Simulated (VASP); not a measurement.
# TiSi₂: projected density of states

TiSi₂ (space group Cmcm, No. 63); a = 3.499 Å, b = 13.236 Å and c = 3.537 Å. Calculated in VASP with the PBE functional (12 × 11 × 12 k-points). The curves are smoothed (Gaussian, σ = 0.1 eV). Projections count the spheres around the atoms, so they don't add up to the total; percentages are shares of the projected part. Zero is the Fermi level. Bands go on below the plot.

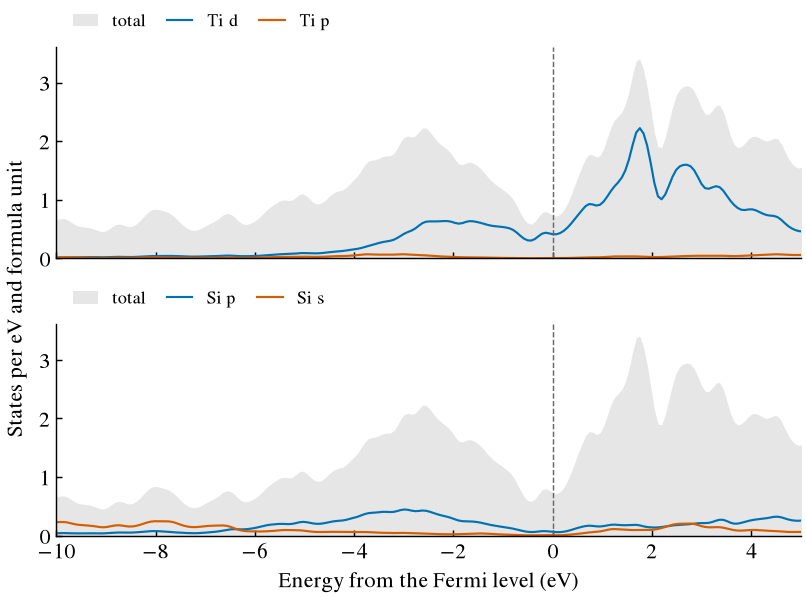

At the Fermi level lie 0.68 states per eV and formula unit, mainly Ti d (84 %) with Si p (13 %). The highest peak of filled states in the plot, at about −2.6 eV, is a mix of Ti d (53 %) and Si p (38 %).

The run says nothing on whether this crystal structure is the stable one.

Measured cost: 88 s on 4 MPI ranks of Intel Xeon Platinum 8259CL at 2.50GHz (Skylake/Cascade Lake), shared host (VASP, SCF and DOS, PBE+D3(BJ), TiSi2, 6 atoms, k-mesh 12×11×12, cutoff 400 eV).
